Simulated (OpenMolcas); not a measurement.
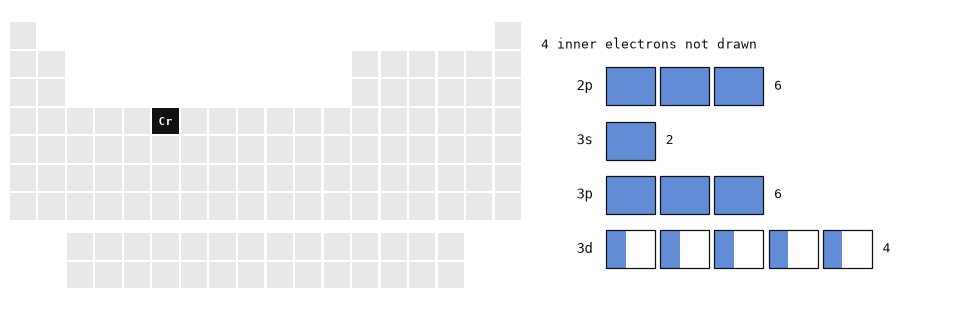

Fig. 1: Left, the place of chromium in the periodic table; right, the outer shells of the leading configuration of the lowest level: a box for each of the 2l + 1 orbitals, shaded by the share of the shell that is filled, with the electron count at the right.

**Multiconfigurational calculation for Cr²⁺**

- system: Cr²⁺, among 4 point charges of −0.5 e at 1.92 Å, tetrahedron (Td), whose field is part of the energies.
- method: state-averaged SS-CASPT2, IPEA shift 0.25, imaginary shift 0.1 hartree, closed shells 3s 3p correlated, active space 4 electrons in the shell 3d, basis ANO-RCC-VDZP, DKH2 scalar Hamiltonian, spin-orbit coupling by RASSI with atomic mean-field integrals (OpenMolcas)

### Input file
```
&GATEWAY
Coord
1

Cr 0.0 0.0 0.0
Basis=ANO-RCC-VDZP
Group=NoSym
NoMove
AngMom=0.0 0.0 0.0
AMFI
XField
4 Angstrom 0
1.108513 1.108513 1.108513 -0.500000
1.108513 -1.108513 -1.108513 -0.500000
-1.108513 1.108513 -1.108513 -0.500000
-1.108513 -1.108513 1.108513 -0.500000
&SEWARD
&RASSCF
FileOrb=start.orb
Symmetry=1
Spin=5
nActEl=4 0 0
Inactive=9
Ras2=5
CIRoot=5 5 1
SDav=5
CIMx=300
Iter=120 100
PrWF=0.3
OrbListing=Nothing
MaxOrb=0
>>> COPY $Project.JobIph JOB001
&RASSCF
FileOrb=start.orb
Symmetry=1
Spin=3
nActEl=4 0 0
Inactive=9
Ras2=5
CIRoot=45 45 1
SDav=45
CIMx=300
Iter=120 100
PrWF=0.3
OrbListing=Nothing
MaxOrb=0
>>> COPY $Project.JobIph JOB002
&RASSCF
FileOrb=start.orb
Symmetry=1
Spin=1
nActEl=4 0 0
Inactive=9
Ras2=5
CIRoot=50 50 1
SDav=50
CIMx=300
Iter=120 100
PrWF=0.3
OrbListing=Nothing
MaxOrb=0
>>> COPY $Project.JobIph JOB003
&RASSI
NrOfJobIphs=3 5 45 50
1 2 3 4 5
1 2 3 4 5 6 7 8 9 10 11 12 13 14 15 16 17 18 19 20 21 22 23 24 25 26 27
28 29 30 31 32 33 34 35 36 37 38 39 40 41 42 43 44 45
1 2 3 4 5 6 7 8 9 10 11 12 13 14 15 16 17 18 19 20 21 22 23 24 25 26 27
28 29 30 31 32 33 34 35 36 37 38 39 40 41 42 43 44 45 46 47 48 49 50
IphNames
JOB001
JOB002
JOB003
EJob
SpinOrbit
DIPRint=1.0
SOCoupling=1000.0
Subsets=2
Property=9
'ANGMOM' 1 'ANGMOM' 2 'ANGMOM' 3 'MLTPL  1' 1 'MLTPL  1' 2 'MLTPL  1' 3
'AMFI' 1 'AMFI' 2 'AMFI' 3
SOProperty=3
'ANGMOM' 1 'ANGMOM' 2 'ANGMOM' 3
>>> COPY JOB001 $Project.JobIph
&CASPT2
Multistate=5 1 2 3 4 5
NoMult
Frozen=5
IPEA=0.25
Imaginary=0.1
MaxIter=60
WThr=0.0 0.3 0.05
PrWF=0.5
NoMix
>>> COPY JOB002 $Project.JobIph
&CASPT2
Multistate=45 1 2 3 4 5 6 7 8 9 10 11 12 13 14 15 16 17 18 19 20 21 22
23 24 25 26 27 28 29 30 31 32 33 34 35 36 37 38 39 40 41 42 43 44 45
NoMult
Frozen=5
IPEA=0.25
Imaginary=0.1
MaxIter=60
WThr=0.0 0.3 0.05
PrWF=0.5
NoMix
>>> COPY JOB003 $Project.JobIph
&CASPT2
Multistate=50 1 2 3 4 5 6 7 8 9 10 11 12 13 14 15 16 17 18 19 20 21 22
23 24 25 26 27 28 29 30 31 32 33 34 35 36 37 38 39 40 41 42 43 44 45 46
47 48 49 50
NoMult
Frozen=5
IPEA=0.25
Imaginary=0.1
MaxIter=60
WThr=0.0 0.3 0.05
PrWF=0.5
NoMix
```

The file start.orb holds starting orbitals from an earlier step. A driver script formed the levels outside the program, from RASSI's spin-orbit matrix and the CASPT2 energies (for multi-state variants, the effective Hamiltonian), averaged over the components of each term or state. The log and the time are those of the CASPT2 step.

Command:
```bash
OMP_NUM_THREADS=1 MOLCAS_MEM=1689 MOLCAS_PROJECT=a pymolcas a.inp > a.log  # once for each step of the input, in one work folder
```

### Output (extracts)
```
--- CASPT2 ---
Orbital specifications:
      -----------------------

      Symmetry species                           1
                                                 a
      Frozen orbitals                            5
      Inactive orbitals                          4
      Active orbitals                            5
      Secondary orbitals                        20
      Deleted orbitals                           0
      Number of basis functions                 34
Type of calculation                        SS-CASPT2
      Fock operator                              state-specific
      IPEA shift                                 0.25
      Real shift                                 0.00
      Imaginary shift                            0.10
      The input orbitals will be transformed to quasi-canonical
Reference energy:       -1049.9635238954
      E2 (Non-variational):      -0.3011065787
      Shift correction:          -0.0001276898
      E2 (Variational):          -0.3012342685
      Total energy:           -1050.2647581639
      Residual norm:              0.0000002550
      Reference weight:           0.94740
      Contributions to the CASPT2 correlation energy
      Active & Virtual Only:         -0.0434342831
      One Inactive Excited:          -0.1423789104
      Two Inactive Excited:          -0.1152933852
Reference energy:       -1049.9635238954
      E2 (Non-variational):      -0.3011159843
      Shift correction:          -0.0001276977
      E2 (Variational):          -0.3012436820
      Total energy:           -1050.2647675774
      Residual norm:              0.0000002578
      Reference weight:           0.94740
      Contributions to the CASPT2 correlation energy
      Active & Virtual Only:         -0.0434319952
      One Inactive Excited:          -0.1423847277
      Two Inactive Excited:          -0.1152992614
::    CASPT2 Root  1     Total energy:  -1050.26475816
::    CASPT2 Root  2     Total energy:  -1050.26476758
::    CASPT2 Root  3     Total energy:  -1050.26472590
::    CASPT2 Root  4     Total energy:  -1050.25879260
::    CASPT2 Root  5     Total energy:  -1050.25873123
--- CASPT2 ---
Orbital specifications:
      -----------------------

      Symmetry species                           1
                                                 a
      Frozen orbitals                            5
      Inactive orbitals                          4
      Active orbitals                            5
      Secondary orbitals                        20
      Deleted orbitals                           0
      Number of basis functions                 34
Type of calculation                        SS-CASPT2
      Fock operator                              state-specific
      IPEA shift                                 0.25
      Real shift                                 0.00
      Imaginary shift                            0.10
      The input orbitals will be transformed to quasi-canonical
Reference energy:       -1049.8768744286
      E2 (Non-variational):      -0.3063362866
      Shift correction:          -0.0001684880
      E2 (Variational):          -0.3065047746
      Total energy:           -1050.1833792032
      Residual norm:              0.0000000709
      Reference weight:           0.94508
      Contributions to the CASPT2 correlation energy
      Active & Virtual Only:         -0.0452373912
      One Inactive Excited:          -0.1487984281
      Two Inactive Excited:          -0.1123004673
Reference energy:       -1049.8768744286
      E2 (Non-variational):      -0.3062907094
      Shift correction:          -0.0001684428
      E2 (Variational):          -0.3064591521
      Total energy:           -1050.1833335807
      Residual norm:              0.0000000712
      Reference weight:           0.94511
      Contributions to the CASPT2 correlation energy
      Active & Virtual Only:         -0.0452107374
      One Inactive Excited:          -0.1487815237
      Two Inactive Excited:          -0.1122984483
::    CASPT2 Root  1     Total energy:  -1050.18337920
::    CASPT2 Root  2     Total energy:  -1050.18333358
::    CASPT2 Root  3     Total energy:  -1050.18315232
::    CASPT2 Root  4     Total energy:  -1050.18232030
::    CASPT2 Root  5     Total energy:  -1050.18256631
::    CASPT2 Root  6     Total energy:  -1050.18242047
::    CASPT2 Root  7     Total energy:  -1050.18127620
::    CASPT2 Root  8     Total energy:  -1050.18113368
::    CASPT2 Root  9     Total energy:  -1050.18121872
::    CASPT2 Root 10     Total energy:  -1050.17906229
::    CASPT2 Root 11     Total energy:  -1050.17945614
::    CASPT2 Root 12     Total energy:  -1050.18319070
::    CASPT2 Root 13     Total energy:  -1050.18319966
::    CASPT2 Root 14     Total energy:  -1050.18320062
::    CASPT2 Root 15     Total energy:  -1050.17685954
::    CASPT2 Root 16     Total energy:  -1050.17683139
::    CASPT2 Root 17     Total energy:  -1050.17647932
::    CASPT2 Root 18     Total energy:  -1050.17539669
::    CASPT2 Root 19     Total energy:  -1050.17492170
::    CASPT2 Root 20     Total energy:  -1050.17529327
::    CASPT2 Root 21     Total energy:  -1050.17460568
::    CASPT2 Root 22     Total energy:  -1050.16797065
::    CASPT2 Root 23     Total energy:  -1050.16797292
::    CASPT2 Root 24     Total energy:  -1050.16792856
::    CASPT2 Root 25     Total energy:  -1050.16425647
::    CASPT2 Root 26     Total energy:  -1050.16401947
::    CASPT2 Root 27     Total energy:  -1050.16272303
::    CASPT2 Root 28     Total energy:  -1050.16240386
::    CASPT2 Root 29     Total energy:  -1050.16242944
::    CASPT2 Root 30     Total energy:  -1050.16193723
--- CASPT2 ---
Orbital specifications:
      -----------------------

      Symmetry species                           1
                                                 a
      Frozen orbitals                            5
      Inactive orbitals                          4
      Active orbitals                            5
      Secondary orbitals                        20
      Deleted orbitals                           0
      Number of basis functions                 34
Type of calculation                        SS-CASPT2
      Fock operator                              state-specific
      IPEA shift                                 0.25
      Real shift                                 0.00
      Imaginary shift                            0.10
      The input orbitals will be transformed to quasi-canonical
Reference energy:       -1049.8363385247
      E2 (Non-variational):      -0.3040912803
      Shift correction:          -0.0001207627
      E2 (Variational):          -0.3042120430
      Total energy:           -1050.1405505677
      Residual norm:              0.0000005413
      Reference weight:           0.94807
      Contributions to the CASPT2 correlation energy
      Active & Virtual Only:         -0.0437158035
      One Inactive Excited:          -0.1491015824
      Two Inactive Excited:          -0.1112738944
Reference energy:       -1049.8341512413
      E2 (Non-variational):      -0.3081579925
      Shift correction:          -0.0001410748
      E2 (Variational):          -0.3082990672
      Total energy:           -1050.1424503085
      Residual norm:              0.0000002250
      Reference weight:           0.94555
      Contributions to the CASPT2 correlation energy
      Active & Virtual Only:         -0.0449048644
      One Inactive Excited:          -0.1526837619
      Two Inactive Excited:          -0.1105693661
::    CASPT2 Root  1     Total energy:  -1050.14055057
::    CASPT2 Root  2     Total energy:  -1050.14245031
::    CASPT2 Root  3     Total energy:  -1050.14068707
::    CASPT2 Root  4     Total energy:  -1050.14249668
::    CASPT2 Root  5     Total energy:  -1050.14120215
::    CASPT2 Root  6     Total energy:  -1050.14143877
::    CASPT2 Root  7     Total energy:  -1050.14122726
::    CASPT2 Root  8     Total energy:  -1050.13933847
::    CASPT2 Root  9     Total energy:  -1050.13944842
::    CASPT2 Root 10     Total energy:  -1050.14012684
::    CASPT2 Root 11     Total energy:  -1050.13751330
::    CASPT2 Root 12     Total energy:  -1050.13720068
::    CASPT2 Root 13     Total energy:  -1050.13750771
::    CASPT2 Root 14     Total energy:  -1050.14578798
::    CASPT2 Root 15     Total energy:  -1050.14533435
::    CASPT2 Root 16     Total energy:  -1050.14458511
::    CASPT2 Root 17     Total energy:  -1050.14478610
::    CASPT2 Root 18     Total energy:  -1050.14273326
::    CASPT2 Root 19     Total energy:  -1050.14342595
::    CASPT2 Root 20     Total energy:  -1050.13842198
::    CASPT2 Root 21     Total energy:  -1050.13841084
::    CASPT2 Root 22     Total energy:  -1050.13870989
::    CASPT2 Root 23     Total energy:  -1050.13638249
::    CASPT2 Root 24     Total energy:  -1050.11341157
::    CASPT2 Root 25     Total energy:  -1050.11387488
::    CASPT2 Root 26     Total energy:  -1050.11342844
::    CASPT2 Root 27     Total energy:  -1050.10715944
::    CASPT2 Root 28     Total energy:  -1050.10748900
::    CASPT2 Root 29     Total energy:  -1050.09107986
::    CASPT2 Root 30     Total energy:  -1050.08934432
```

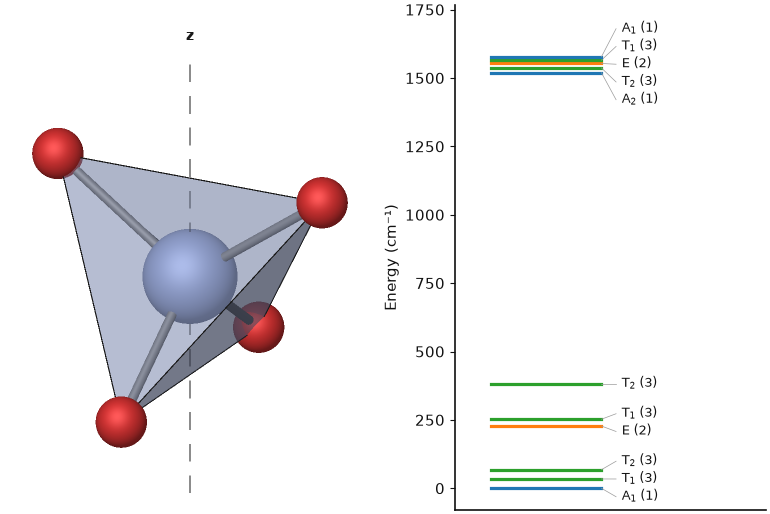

Fig. 2: Cr²⁺ (3d⁴) among 4 point charges of −0.5 e at 1.92 Å, arranged as: tetrahedron (Td), with its levels. Labels give the representation in O, Td, D4 or D3 as the site allows (double group for half-integer spin) where it could be assigned and, in brackets, the degeneracy; spin-free states, where drawn, share the zero of the spin-orbit levels. The ground level is A₁, non-degenerate, 100 % from states of spin multiplicity 5. The next level lies at 34 cm⁻¹ (T₁).

### Summary

- outcome: converged; degenerate states are split by up to 397 cm⁻¹
- energy of the lowest spin-free term: −1050.26475 hartree
- energy of the lowest spin-orbit level: −1050.26572 hartree
- CASPT2 correlation energy: −0.3012 hartree
- largest spread among components of a term: 397.2 cm⁻¹
- lowest reference weight: 0.928
- hardware: 1 thread of Arm Neoverse V2, 24 GiB of memory available, shared host
- wall time: 7.7 s

### Notes

The components of ¹T1, which symmetry makes degenerate, are split by 397 cm⁻¹ in CASPT2, and those of 21 more by over 50 cm⁻¹. This is an artefact; the levels of such states rest on averages and are uncertain by about as much. To bear in mind: point charges lack covalency, field too small at true ligand charges.
